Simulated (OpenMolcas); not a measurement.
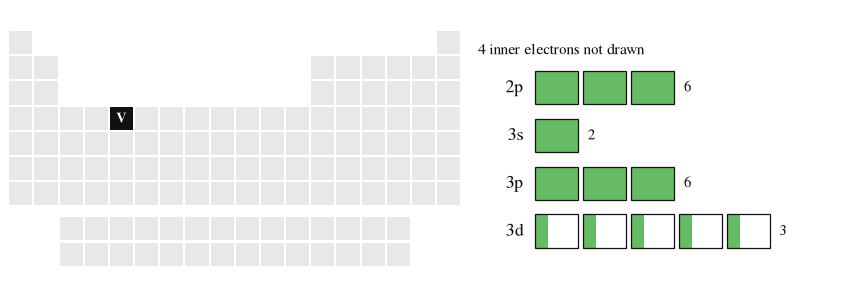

Left, the place of vanadium in the periodic table; right, the outer shells of the leading configuration of the lowest level: a box for each of the 2l + 1 orbitals, shaded by the share of the shell that is filled, with the electron count at the right.

V²⁺: multiconfigurational calculation (part 1 of 2)

- system: V²⁺, among 5 point charges of −1 e at 1.97 Å, trigonal bipyramid (D3h), axial distortion 1.09, whose field is part of the energies.
- method: state-averaged CASSCF, active space 3 electrons in the shell 3d, basis ANO-RCC-VDZP, DKH2 scalar Hamiltonian, spin-orbit coupling by RASSI with atomic mean-field integrals (OpenMolcas)

**The input**
```
&GATEWAY
Coord
1

V 0.0 0.0 0.0
Basis=ANO-RCC-VDZP
Group=NoSym
NoMove
AngMom=0.0 0.0 0.0
AMFI
XField
5 Angstrom 0
1.970000 0.000000 0.000000 -1.000000
-0.985000 1.706070 0.000000 -1.000000
-0.985000 -1.706070 0.000000 -1.000000
0.000000 0.000000 2.147300 -1.000000
0.000000 0.000000 -2.147300 -1.000000
&SEWARD
&RASSCF
FileOrb=start.orb
Symmetry=1
Spin=4
nActEl=3 0 0
Inactive=9
Ras2=5
CIRoot=10 10 1
SDav=10
CIMx=300
Iter=120 100
PrWF=0.3
OrbListing=Nothing
MaxOrb=0
>>> COPY $Project.JobIph JOB001
&RASSCF
FileOrb=start.orb
Symmetry=1
Spin=2
nActEl=3 0 0
Inactive=9
Ras2=5
CIRoot=40 40 1
SDav=40
CIMx=300
Iter=120 100
PrWF=0.3
OrbListing=Nothing
MaxOrb=0
>>> COPY $Project.JobIph JOB002
&RASSI
NrOfJobIphs=2 10 40
1 2 3 4 5 6 7 8 9 10
1 2 3 4 5 6 7 8 9 10 11 12 13 14 15 16 17 18 19 20 21 22 23 24 25 26 27
28 29 30 31 32 33 34 35 36 37 38 39 40
IphNames
JOB001
JOB002
EJob
SpinOrbit
DIPRint=1.0
SOCoupling=1000.0
Subsets=2
Property=9
'ANGMOM' 1 'ANGMOM' 2 'ANGMOM' 3 'MLTPL  1' 1 'MLTPL  1' 2 'MLTPL  1' 3
'AMFI' 1 'AMFI' 2 'AMFI' 3
SOProperty=3
'ANGMOM' 1 'ANGMOM' 2 'ANGMOM' 3
```

The file start.orb holds starting orbitals from an earlier step. A driver script formed the levels outside the program, from RASSI's spin-orbit matrix and the active-space energies, averaged over the components of each term or state.

Launched with:
```bash
OMP_NUM_THREADS=1 MOLCAS_MEM=1689 MOLCAS_PROJECT=a pymolcas a.inp > a.log  # once for each step of the input, in one work folder
```

**The program's output (extracts)**
```
--- SEWARD ---
Basis set label: V.ANO-RCC...5S4P2D1F.

      Electronic valence basis set:
      ------------------
      Associated Effective Charge  23.000000 au
      Associated Actual Charge     23.000000 au
      Nuclear Model: Point charge

      Shell  nPrim  nBasis  Cartesian Spherical Contaminant
         s      21       5        X
         p      15       4        X
         d      10       2                 X
         f       6       1                 X
                  Relativistic Douglas-Kroll-Hess integrals:
                    - DKH order of Hamiltonian: 2
                    - DKH order of Properties : 0
                  Atomic mean-field integrals
--- RASSCF ---
Wave function specifications:
      -----------------------------

      Number of closed shell electrons          18
      Number of electrons in active shells       3
      Max number of holes in RAS1 space          0
      Max nr of electrons in RAS3 space          0
      Number of inactive orbitals                9
      Number of active orbitals                  5
      Number of secondary orbitals              20
      Spin quantum number                      1.5
      State symmetry                             1
Orbital specifications:
      -----------------------

      Symmetry species                           1
                                                 a
      Frozen orbitals                            0
      Inactive orbitals                          9
      Active orbitals                            5
      RAS1 orbitals                              0
      RAS2 orbitals                              5
      RAS3 orbitals                              0
      Secondary orbitals                        20
      Deleted orbitals                           0
      Number of basis functions                 34
      Number of CSFs                            10
      Number of root(s) required                10
      Iter CI   SX   CI       RASSCF       Energy    max ROT     max BLB   max BLB  Level Ln srch  Step   QN
          iter iter root      energy       change     param      element    value   shift minimum  type update
 Nr of preliminary CI iterations:   1
        1   1    8    0  -949.95470644    0.00E+00  -1.11E-01*   9  22 1 -1.22E-01*  0.51   0.00    SX    NO
        2   1    8    0  -949.99661738   -4.19E-02* -2.35E-02    7  20 1  7.14E-02*  0.62   0.00    SX    NO
        3   1    7    0  -949.99973633   -3.12E-03* -1.21E-02   12  25 1  8.01E-03*  0.61   0.00    SX    NO
        4   1    7    0  -950.00018333   -4.47E-04* -6.94E-03    7  20 1  4.72E-03*  0.61   0.00    SX    NO
        5   1    6    0  -950.00028329   -1.00E-04* -6.82E-03   10  18 1 -1.72E-03*  0.61   2.00    LS   YES
        6   1    6    0  -950.00031675   -3.35E-05*  1.44E-03    7  20 1 -2.60E-03*  0.61   1.02    QN   YES
        7   1    6    0  -950.00032203   -5.28E-06* -1.04E-03    9  22 1 -5.04E-04*  0.61   1.41    QN   YES
        8   1    5    0  -950.00032344   -1.42E-06* -2.22E-04    8  21 1  1.04E-04*  0.61   1.17    QN   YES
        9   1    5    0  -950.00032351   -7.22E-08* -1.33E-04    8  21 1  4.77E-05   0.61   1.22    QN   YES
       10   1    4    0  -950.00032353   -1.18E-08*  1.31E-04   12  15 1  1.99E-05   0.61   1.69    QN   YES
       11   1    4    0  -950.00032353   -5.25E-09  -3.28E-05    9  22 1 -1.15E-05   0.61   1.23    QN   YES
      Convergence after 11 iterations
       12   1    4    0  -950.00032353   -6.19E-10  -3.28E-05    7  20 1 -5.35E-06   0.61   1.23    QN   YES
      Natural orbitals and occupation numbers for root  1
      sym 1:   1.000000   0.000000   0.000000   1.000000   1.000000
      Natural orbitals and occupation numbers for root  2
      sym 1:   1.000000   1.000000   0.000000   1.000000   0.000000
      Natural orbitals and occupation numbers for root  3
      sym 1:   0.743934   0.743934   0.256066   0.256066   1.000000
::    RASSCF root number  1 Total energy:   -950.03046596
::    RASSCF root number  2 Total energy:   -950.03046596
::    RASSCF root number  3 Total energy:   -950.01959457
::    RASSCF root number  4 Total energy:   -950.01959457
::    RASSCF root number  5 Total energy:   -950.01411932
::    RASSCF root number  6 Total energy:   -950.01404532
::    RASSCF root number  7 Total energy:   -950.01192804
::    RASSCF root number  8 Total energy:   -949.95550123
::    RASSCF root number  9 Total energy:   -949.95550123
::    RASSCF root number 10 Total energy:   -949.95201911
--- RASSCF ---
Wave function specifications:
      -----------------------------

      Number of closed shell electrons          18
      Number of electrons in active shells       3
      Max number of holes in RAS1 space          0
      Max nr of electrons in RAS3 space          0
      Number of inactive orbitals                9
      Number of active orbitals                  5
      Number of secondary orbitals              20
      Spin quantum number                      0.5
      State symmetry                             1
Orbital specifications:
      -----------------------

      Symmetry species                           1
                                                 a
      Frozen orbitals                            0
      Inactive orbitals                          9
      Active orbitals                            5
      RAS1 orbitals                              0
      RAS2 orbitals                              5
      RAS3 orbitals                              0
      Secondary orbitals                        20
      Deleted orbitals                           0
      Number of basis functions                 34
      Number of CSFs                            40
      Number of root(s) required                40
      Iter CI   SX   CI       RASSCF       Energy    max ROT     max BLB   max BLB  Level Ln srch  Step   QN
          iter iter root      energy       change     param      element    value   shift minimum  type update
 Nr of preliminary CI iterations:   1
        1   1    6    0  -949.90581361    0.00E+00  -1.56E-02   13  26 1 -1.15E-02*  0.60   0.00    SX    NO
        2   1    7    0  -949.90691906   -1.11E-03*  3.18E-03    8  21 1 -1.24E-02*  0.59   0.00    SX    NO
        3   1    6    0  -949.90706316   -1.44E-04*  2.21E-03    8  21 1 -2.79E-03*  0.59   0.00    SX    NO
        4   1    6    0  -949.90708995   -2.68E-05*  1.35E-03    7  20 1 -1.51E-03*  0.58   0.00    SX    NO
        5   1    6    0  -949.90709626   -6.31E-06*  1.45E-03    7  20 1 -5.63E-04*  0.58   2.07    LS   YES
        6   1    6    0  -949.90709858   -2.31E-06*  4.28E-04    9  22 1  4.53E-04*  0.58   1.01    QN   YES
        7   1    5    0  -949.90709900   -4.27E-07*  4.58E-04    9  22 1  1.36E-04*  0.58   2.07    LS   YES
        8   1    5    0  -949.90709916   -1.56E-07* -2.06E-04    9  22 1 -2.04E-04*  0.58   1.00    QN   YES
        9   1    5    0  -949.90709921   -5.22E-08* -1.31E-04   12  15 1  2.78E-05   0.58   1.11    QN   YES
       10   1    4    0  -949.90709922   -9.99E-09  -2.10E-04   12  15 1  1.78E-05   0.58   2.45    QN   YES
      Convergence after 10 iterations
       11   1    4    0  -949.90709923   -7.26E-09  -2.10E-04    8  21 1  9.39E-06   0.58   2.45    QN   YES
      Natural orbitals and occupation numbers for root  1
      sym 1:   0.872469   0.560135   0.114538   0.554658   0.898199
      Natural orbitals and occupation numbers for root  2
      sym 1:   0.898199   0.554740   0.114537   0.560054   0.872469
      Natural orbitals and occupation numbers for root  3
      sym 1:   0.454640   1.139596   0.181135   0.806802   0.417827
::    RASSCF root number  1 Total energy:   -949.96052511
::    RASSCF root number  2 Total energy:   -949.96052511
::    RASSCF root number  3 Total energy:   -949.95891880
::    RASSCF root number  4 Total energy:   -949.95891880
::    RASSCF root number  5 Total energy:   -949.95872249
::    RASSCF root number  6 Total energy:   -949.95872249
::    RASSCF root number  7 Total energy:   -949.95867211
::    RASSCF root number  8 Total energy:   -949.95259332
::    RASSCF root number  9 Total energy:   -949.95192893
::    RASSCF root number 10 Total energy:   -949.94177134
::    RASSCF root number 11 Total energy:   -949.93906366
::    RASSCF root number 12 Total energy:   -949.93906366
::    RASSCF root number 13 Total energy:   -949.93613114
::    RASSCF root number 14 Total energy:   -949.93613114
::    RASSCF root number 15 Total energy:   -949.93587227
::    RASSCF root number 16 Total energy:   -949.93587227
::    RASSCF root number 17 Total energy:   -949.93239322
::    RASSCF root number 18 Total energy:   -949.93239322
::    RASSCF root number 19 Total energy:   -949.92978154
::    RASSCF root number 20 Total energy:   -949.92941207
::    RASSCF root number 21 Total energy:   -949.92799397
::    RASSCF root number 22 Total energy:   -949.92799397
::    RASSCF root number 23 Total energy:   -949.92640270
::    RASSCF root number 24 Total energy:   -949.92288070
::    RASSCF root number 25 Total energy:   -949.92163918
::    RASSCF root number 26 Total energy:   -949.92163918
::    RASSCF root number 27 Total energy:   -949.91278401
::    RASSCF root number 28 Total energy:   -949.91278401
::    RASSCF root number 29 Total energy:   -949.87146885
::    RASSCF root number 30 Total energy:   -949.87146885
```

(Continued in part 2.) Outcome of the run: converged.

The OpenMolcas run behind this needed 9.6 s of wall time on one thread of Arm Neoverse V2. The host was shared with other jobs.
